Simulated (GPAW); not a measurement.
BN (Qingsongite), treated twice.

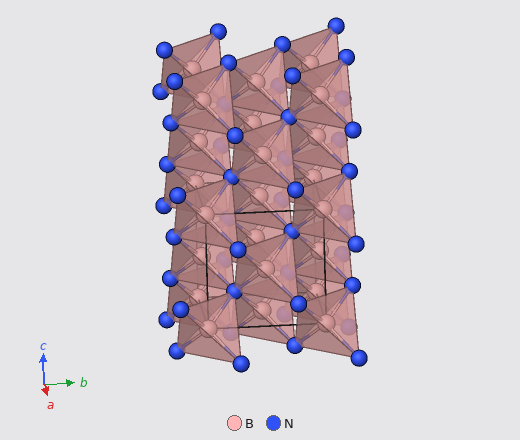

The structure (boron pink, nitrogen blue). 1×1×2 conventional cells are drawn. Some periodic images of atoms are drawn too.

```xyz
2
Lattice="0.0000 1.8075 1.8075 1.8075 0.0000 1.8075 1.8075 1.8075 0.0000" Properties=species:S:1:pos:R:3 pbc="T T T"
B     0.0000    0.0000    0.0000
N     0.9037    0.9038    0.9037
```

The cell and positions come from the Crystallography Open Database and are kept as given unless a step says otherwise.

The first (GPAW, G0W0 on PBE, PAW, 8×8×8 mesh, 81 bands, screening to 210 eV, Godby-Needs plasmon pole) moved the gap on the mesh from 4.46 eV to 6.02 eV.

**Question.** What gap does the second give (GPAW, G0W0 on PBE, PAW, 8×8×8 mesh, 81 bands, screening to 210 eV, full frequency, Hilbert transform)?

6.12 eV, that is +0.10 eV from the first. The treatment of frequency matters here.

These stock PAW sets were not made for GW.

In the G0W0 run levels were corrected at 2 k points alone, so a gap called «on the mesh» is the least over those, and an edge elsewhere would be missed.

Measured cost of this study's runs, whether or not they are used above (GPAW, PBE, BN, 2 atoms, cutoff 600 eV), all on 4 MPI ranks of Intel Xeon Platinum 8488C (Sapphire Rapids), shared host:

| run | k-mesh | bands | screening cutoff | frequencies | wall time |
| --- | --- | --- | --- | --- | --- |
| SCF | 12×12×12 | – | – | – | 4.2 s |
| states at fixed density | 8×8×8 | 185 | – | – | 4.1 s |
| G0W0 | 8×8×8 | 81 | 210 eV | plasmon pole | 58 s |
| G0W0 | 8×8×8 | 81 | 210 eV | full frequency | 1.8 min |

Each time is that of one step. Some steps read the files of earlier runs, which need not all be listed here.

[Paths, hosts, dates, memory and timing lines, banners, echoed tables and standing remarks are left out of the program output.]

[Logs are printed without paths, hosts, clocks, repeated set-up lines and the standing remarks that a program may print on its own settings, such as how far it seeks lower states.]

[Runs of the session that timed out or met a known fault of the program may be left out.]

[Hosts, paths, dates, database ids (printed as entryN), source tags and the programs' standing remarks are cut or masked in the printed files.]
